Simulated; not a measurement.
# TiNCl: crystal structure

TiNCl in the orthorhombic space group Pmmn; a = 3.235 Å, b = 3.922 Å and c = 8.304 Å. Cell and atoms were relaxed with PBEsol.

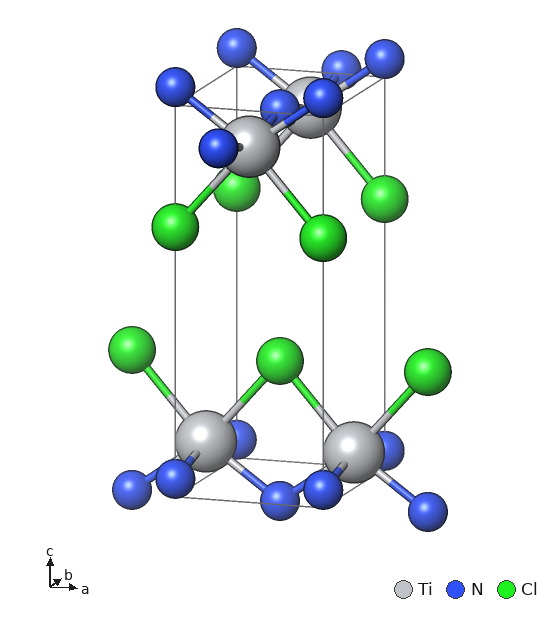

The frame is the conventional cell. Atoms beyond the cell are drawn where they complete the neighbours of those inside.

Each Ti has four N and two Cl neighbours, four at 1.98–2.00 Å and two at 2.44 Å. Each N is bound to four Ti. Each Cl is bound to two Ti. The bonds drawn link the atoms into layers; none run from one layer to the next.

With 2 formula units in a cell of 105.4 Å³ the density is 3.07 g/cm³.

Run time: 85 s on 8 threads of Arm Neoverse V2, shared host (cell relaxation, PBEsol, TiNCl, 6 atoms, k-mesh 10×8×4, cutoff 1142.9 eV).
